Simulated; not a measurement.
# Electron bands of CdSe

Cadmoselite (CdSe), hexagonal, space group P6₃mc (No. 186), with a = 4.300 Å and c = 7.020 Å. The bands below were taken from a PBE calculation by the program (a plane-wave cutoff of 420 eV and 9 × 9 × 6 k-points). Dots are the computed points. Zero is the top of the valence band.

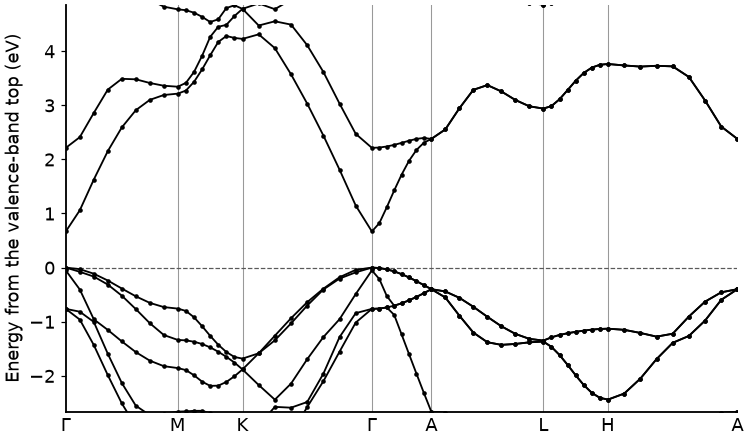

Both band edges lie at Γ on this path. The gap is 0.67 eV and direct on this path, to within 0.01 eV. PBE as a rule gives too small a gap, so the measured one is probably larger. The run leaves out spin–orbit coupling, which splits some of these bands by up to a few tenths of an eV.

| point | highest filled (eV) | lowest empty (eV) | difference (eV) |
| --- | --- | --- | --- |
| Γ | 0.00 | 0.67 | 0.67 |
| M | −0.76 | 3.21 | 3.97 |
| K | −1.68 | 4.23 | 5.91 |
| A | −0.40 | 2.38 | 2.78 |
| L | −1.35 | 2.94 | 4.29 |
| H | −1.13 | 3.76 | 4.89 |

What the underlying runs cost (PBE, CdSe, 4 atoms, k-mesh 9×9×6, cutoff 420 eV), all on 4 threads of Arm Neoverse V2, shared host:

| run | dense mesh | wall time |
| --- | --- | --- |
| SCF | – | 6.2 s |
| SCF, dense-mesh levels and bands, from a saved state | 18×18×8 | 24 s |
